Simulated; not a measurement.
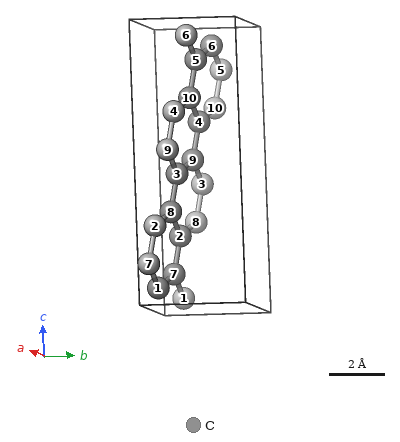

Fig. 1: The structure (ball-and-stick view of the cell of the calculation, seen at an oblique angle; neighbours outside the cell are drawn fainter; atoms are numbered from 1 in the order of the input).

**C: single-point calculation**

C (10 atoms in the cell), computed with DFT PBEsol, scalar-relativistic, plane waves, PAW, no spin polarisation.

The structure derives from a Materials Project entry. It belongs to a series of runs on one base structure; here: the crystal above the cut slid by 4/6 a1 + 3/6 a2. Figures and captions count atoms from 1; the log counts them from 0 in places.

**Input file**
```yaml
crystal:
  lattice:
    - [-2.1294220588, -1.2294315772, 0.0088643343]
    - [1.3950280734, 0.0, -3.6324024213]
    - [4.2711374338, -9.4256420917, 1.7955177638]
  atoms:
    - { symbol: C, position: [0.7888674466, 0.1332942721, 0.0666694635] }
    - { symbol: C, position: [0.2555341133, 0.2332942721, 0.2666694635] }
    - { symbol: C, position: [-0.2777992201, 0.333294272, 0.4666694635] }
    - { symbol: C, position: [0.1888674466, 0.4332942721, 0.6666694635] }
    - { symbol: C, position: [-0.3444658867, 0.533294272, 0.8666694635] }
    - { symbol: C, position: [0.1444658867, -0.433294272, 0.9333305365] }
    - { symbol: C, position: [0.2777992201, 0.166705728, 0.1333305365] }
    - { symbol: C, position: [0.7444658867, 0.266705728, 0.3333305365] }
    - { symbol: C, position: [0.2111325534, 0.366705728, 0.5333305365] }
    - { symbol: C, position: [-0.3222007799, 0.466705728, 0.7333305365] }
basis:
  ecutwfc: 420
kpoints:
  mp_grid: { grid: [11, 7, 3] }
hamiltonian:
  xc: pbesol
scf:
  occupations: { method: gaussian, width: 0.05 }
output:
  forces: true
  stress: true
  eigenvalues: true
  write_density: true
  write_potential: true
  elf: true
  volumetric_format: npy
```

Machine: 2 threads of AMD EPYC (Zen 3), 32 GiB of memory available, shared host.

Command:
```bash
dft run input.yaml --threads 2 --pin off --max-ram 5120MiB --backend cpu --events-out ev --progress --plain --runs-dir out
```

**What the program printed**
```
Engine: dft, x86_64-unknown-linux-gnu
Pseudopotentials: kind: paw
Pseudopotential: C, paw, valence charge 4, recommended cutoff 420 eV (normal), C.paw
Functional definition: PBEsol
  exchange = pbesol_x
  correlation = pbesol_c
Crystal: 10 atoms, lattice volume = 94.943 Å³
Basis set: ecut = 420 eV, 1863 PW (Γ), exchange–correlation on 36×54×144 points (8 copies of the dense FFT grid, shifted against one another)
Bands: 30, of which v1, the nominal top of the filled ones, is band 20 counted from 1 (19 counted from 0)
Symmetry: 2 space group operations
Space group: P-1 (ITA 2), of the structure as read, at distance tolerance 4.6e-5 Å
k-points: 116 of 231
Non-local potential: C, projectors of the file, l = 0: 2, l = 1: 2, l = 2: 1
PAW form: soft (Blöchl's): semilocal exchange-correlation on the pseudo side does not see the compensation charge
PAW frozen core: C, regenerated for the run's functional, and the local potential with it (the file was generated under x = pbe(κ = 0.804, μ = 0.2195149727645171), c = pbe(β = 0.06672455060314922))
PAW one-centre angular grid: C, 110 points (default); XC on 64 Gauss nodes
Initial density: superposition of atomic densities (neutral atoms: chi_scale 0, normalization atom), corrected by the library's trained network
Initial wavefunctions: pseudopotential atomic-orbital guess
Functional: x = pbesol(κ = 0.804, μ = 0.12345679012345678), c = pbesol(β = 0.046)
SCF iter   1: F=—  HF=-2462.050171 eV  |F-HF|=—  |Δ(HF+E_count)|=         —  Δρ=7.32e-3  dr2=3.16e-2  ethr=1.77e-3  ⟨swp⟩=6.1  Hψ=16712  notcnv=0  defer=161
preconditioner: auto → LDOS  [metal: Δε(μ)=0.014 eV  Ē_g=14.502 eV  σ=0.050 eV  W_gap=0.16  n_scr=16 (ndim 8)  ℏωp=24.1 eV  f_vac=0.052  D(μ)=1.58/eV (n_scr^D=6)  β→1.0]
SCF iter   2: F=—  HF=-2462.046113 eV  |F-HF|=—  |Δ(HF+E_count)|=   4.06e-3  Δρ=1.94e-3  dr2=8.28e-3  ethr=7.91e-5  ⟨swp⟩=2.1  Hψ=7074  notcnv=0  defer=528
SCF iter   3: F=—  HF=-2462.044905 eV  |F-HF|=—  |Δ(HF+E_count)|=   1.21e-3  Δρ=5.79e-4  dr2=4.16e-4  ethr=2.07e-5  ⟨swp⟩=2.9  Hψ=5075  notcnv=0  defer=528
SCF iter   4: F=—  HF=-2462.044865 eV  |F-HF|=—  |Δ(HF+E_count)|=   4.02e-5  Δρ=3.51e-4  dr2=2.11e-4  ethr=1.04e-6  ⟨swp⟩=2.0  Hψ=5196  notcnv=0  defer=528
SCF iter   5: F=—  HF=-2462.044824 eV  |F-HF|=—  |Δ(HF+E_count)|=   4.10e-5  Δρ=1.23e-4  dr2=2.56e-5  ethr=5.27e-7  ⟨swp⟩=2.1  Hψ=4121  notcnv=0  defer=528
SCF iter   6: F=—  HF=-2462.044825 eV  |F-HF|=—  |Δ(HF+E_count)|=   1.17e-6  Δρ=2.63e-5  dr2=1.22e-6  ethr=6.40e-8  ⟨swp⟩=3.0  Hψ=5448  notcnv=0  defer=528
SCF iter   7: F=-2462.044825 eV  HF=-2462.044825 eV  |F-HF|=5.37e-9  |Δ(HF+E_count)|=   1.61e-7  Δρ=4.56e-6  dr2=2.01e-8  ethr=2.50e-10  ⟨swp⟩=14.2  Hψ=28602  notcnv=0
SCF 1 converged in 7 iterations: F = -2462.044825 eV  dr2 = 2.01e-8
  greatest PAW one-centre occupation: 0.675 electrons in one spin orbital (limit 2), on the C atom at site 6 (counted from 0), in its partial waves of l = 0
```

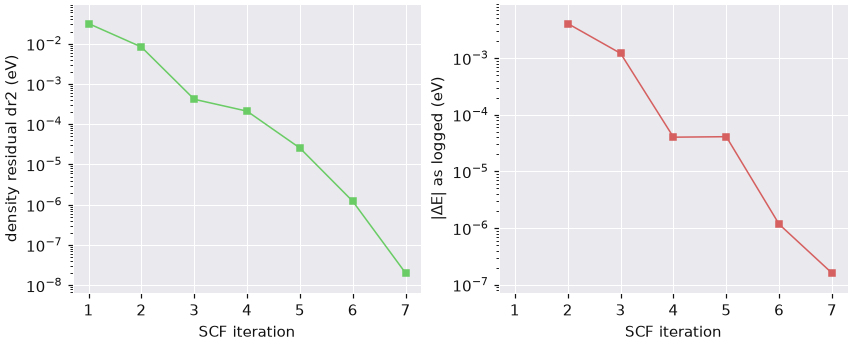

Fig. 2: Convergence of the self-consistent field: density residual dr2 and size of the energy change against the SCF iteration. The residual falls at every step.

```
SCF converged after 7 iterations
Free energy (F): -2462.044825 eV
Harris-Foulkes:  -2462.044825 eV  (|F-HF|=5.37e-9)
Internal energy: -2462.042701 eV  (E = F + TS)
E sigma→0 (E₀):  -2462.043763 eV
Entropy (-TS):   -0.002124 eV (-0.212 meV/atom)
Fermi energy:    5.787409 eV
--- Per-component energies (eV) ---
  E_band       = -111.203873
  E_kinetic    = 896.773572
  E_local      = -1624.991635  (includes V_loc(G=0)·N_el)
  E_nonlocal   = 273.783275
  E_hartree    = 498.838379
  E_xc         = -472.213829
  E_vxc        = -586.651416  (∫ρ·V_xc dr)
  E_paw        = -953.458694  (= ΣΔE_a)
  E_vpaw       = -67.794145  (= ΣTr[D̂ρ^β])
  E_aug_tail   = 0.000082  (compensation charges beyond the density's cutoff)
  E_ewald      = -1080.984856
  E_core_change = 0.211005  (= ΣΔE_core)
  E_smearing   = -0.002124  (= −TS)
  E_closure    = 0.000000  (closes the sum)
  Σ components = -2462.044825   (vs F -2462.044825, Δ=0.00e0)
--- Forces (eV/Å), atoms counted from 1 ---
  atom   1  C     -0.03470304    -0.56930675    -2.84708580
  atom   2  C      0.07197110    -0.20298543     0.40005391
  atom   3  C     -0.06356407     0.08865423    -0.04741540
  atom   4  C     -0.04772749     0.05767535    -0.01302542
  atom   5  C      0.37783771    -0.74908701    -0.24657713
  atom   6  C      0.03470304     0.56930675     2.84708580
  atom   7  C     -0.37783771     0.74908701     0.24657713
  atom   8  C      0.04772749    -0.05767535     0.01302542
  atom   9  C      0.06356407    -0.08865423     0.04741540
  atom  10  C     -0.07197110     0.20298543    -0.40005391
  max |Σ_I F_I| component: 1.94e-16 eV/Å
--- Stress (GPa, compression-positive) ---
        0.529769       0.993338      -3.152241
        0.993340      -0.263650      -1.103838
       -3.152241      -1.103838      -9.001432
  P = ⅓ Tr σ = -2.9118 GPa (-29.118 kbar)
--- Band table (eV; the first three rows and the last of 116) ---
  k-point 0: bands = ["-13.4405", "-12.6489", "-11.9652", "-9.9367", "-9.1303", "-5.5490", "-4.1070", "-0.7674", "-0.5321", "-0.4952", "-0.2016", "0.3568", "1.1421", "1.3108", "1.3688", "1.6404", "2.0654", "2.8256", "3.8732", "4.6507", "6.8096", "8.2315", "9.9233", "10.9794", "11.6743", "12.2689", "12.8107", "13.6501", "14.0011", "14.3565"]
  k-point 1: bands = ["-13.4005", "-12.8243", "-11.6305", "-10.5011", "-8.5428", "-6.1755", "-3.3652", "-1.2988", "-0.8194", "-0.2155", "-0.0804", "0.4067", "0.5630", "1.2034", "1.6826", "2.1818", "2.4472", "2.7699", "3.4184", "4.4788", "6.8361", "8.8428", "9.9103", "10.3577", "11.0629", "12.5327", "13.6490", "13.6927", "14.0446", "14.3358"]
  k-point 2: bands = ["-13.4089", "-12.6277", "-11.9215", "-9.9455", "-9.0857", "-5.5926", "-4.0701", "-1.1117", "-0.7366", "-0.5649", "-0.2055", "0.3481", "0.9181", "1.1153", "1.3150", "1.8172", "2.0532", "2.8295", "3.5162", "4.9769", "6.8585", "8.3561", "10.5646", "11.2212", "11.8622", "12.5338", "13.3041", "13.6242", "13.9674", "14.3462"]
  k-point 115: bands = ["-9.7827", "-9.2892", "-8.2835", "-8.2219", "-7.1908", "-7.0778", "-6.5371", "-5.2821", "-5.1446", "-4.2217", "-2.9337", "-1.5986", "-1.0206", "-0.8131", "2.6096", "3.0728", "3.4653", "3.6583", "3.7710", "4.6031", "6.1385", "7.8513", "8.0316", "8.3290", "8.9214", "9.7919", "14.0540", "14.4998", "14.6039", "15.4103"]
```

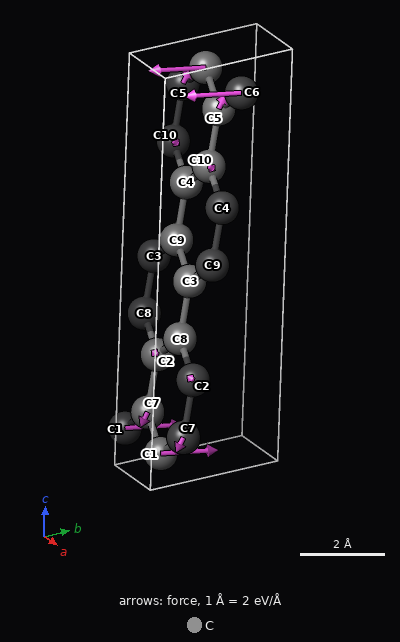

Fig. 3: Forces on the atoms as pink arrows (ball-and-stick view of the cell of the calculation, seen slightly off an axis; neighbours outside the cell are drawn fainter; atoms are numbered from 1 in the order of the input); the smallest are left out. The largest act on C1, C6 (2.90 eV/Å); C5, C7 (0.87 eV/Å). The geometry is not a stationary point of this energy.

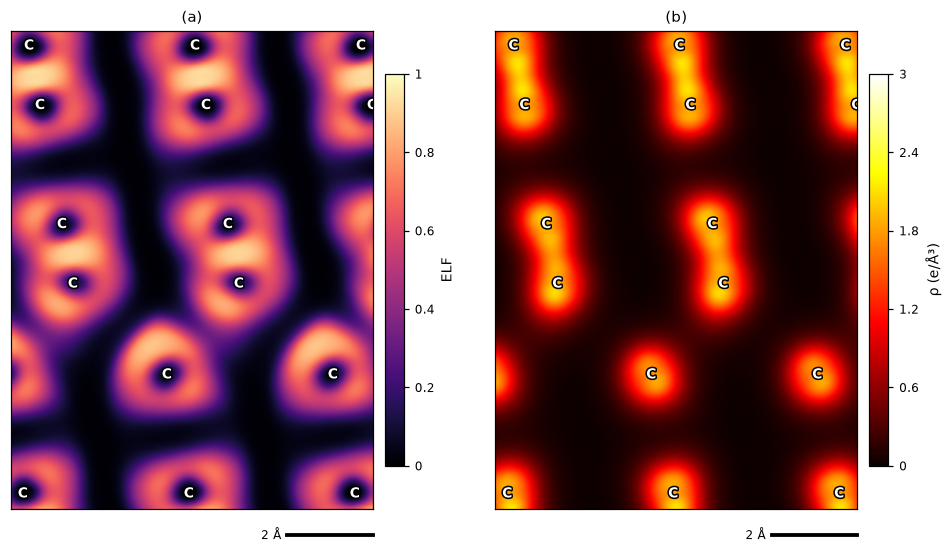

Fig. 4: (a) ELF; (b) valence pseudo-density on the (100) plane of the conventional cell. The section cuts through C sites. C–C (1.42 Å): the density is about 2 e/Å³ at the midpoint; the ELF peaks at about 0.95 between the atoms (a shared electron pair). Away from the nuclei the density in this plane falls to 0.02 e/Å³ at its lowest. Core electrons are frozen (PAW), so the fields are smoothed inside the atomic spheres.

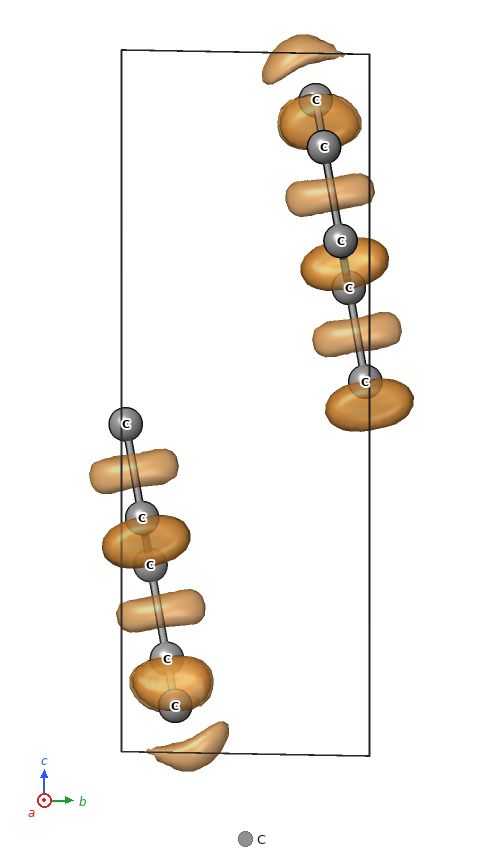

Fig. 5: Isosurface of the electron localisation function at 0.8 (orange), seen along the a axis. Core shells and regions of very low density are left out. Sticks mark near contacts. The outline is the cell set on symmetry axes. Values along the shortest contacts:

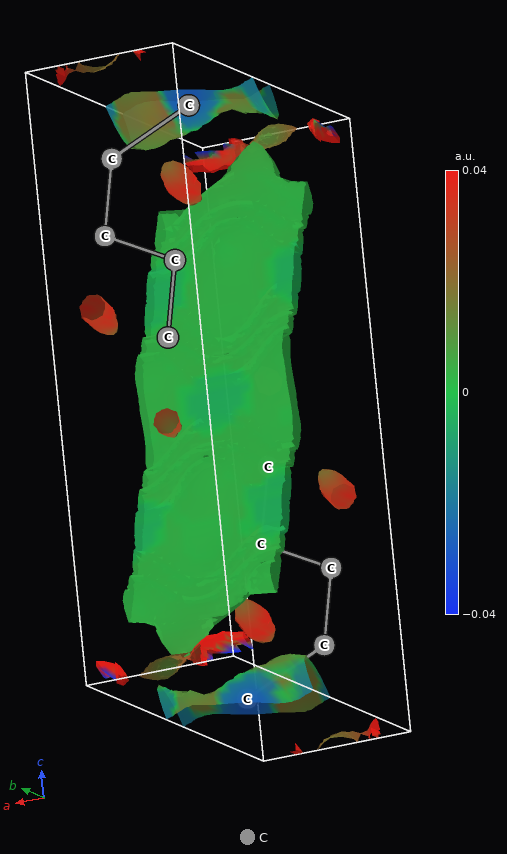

Fig. 6: Non-covalent interaction (NCI) plot: the surface where the reduced density gradient is 0.5, for densities under 0.05 a.u., coloured by sign(λ₂)ρ; seen at an oblique angle. The outline is the cell set on symmetry axes. Extended surface: van der Waals contact with attractive (blue) spots (×2); extended surface: weak, van der Waals-like contact (green); inside the ring or cage of C: steric crowding (red) (×4).

**Summary**

| quantity | value |
| --- | --- |
| outcome | converged |
| space group (tolerance 0.01 Å) | P-1 (2) |
| electrons treated | 40 |
| free energy | −2462.0448 eV |
| Fermi energy | 5.787 eV |
| gap on the k-point mesh | none (metallic) |
| pressure | −2.91 GPa |
| largest force (length of the vector) | 2.904 eV/Å |
| wall time | 16 s (CPU time 32 s) |
| peak memory | 0.56 GiB |
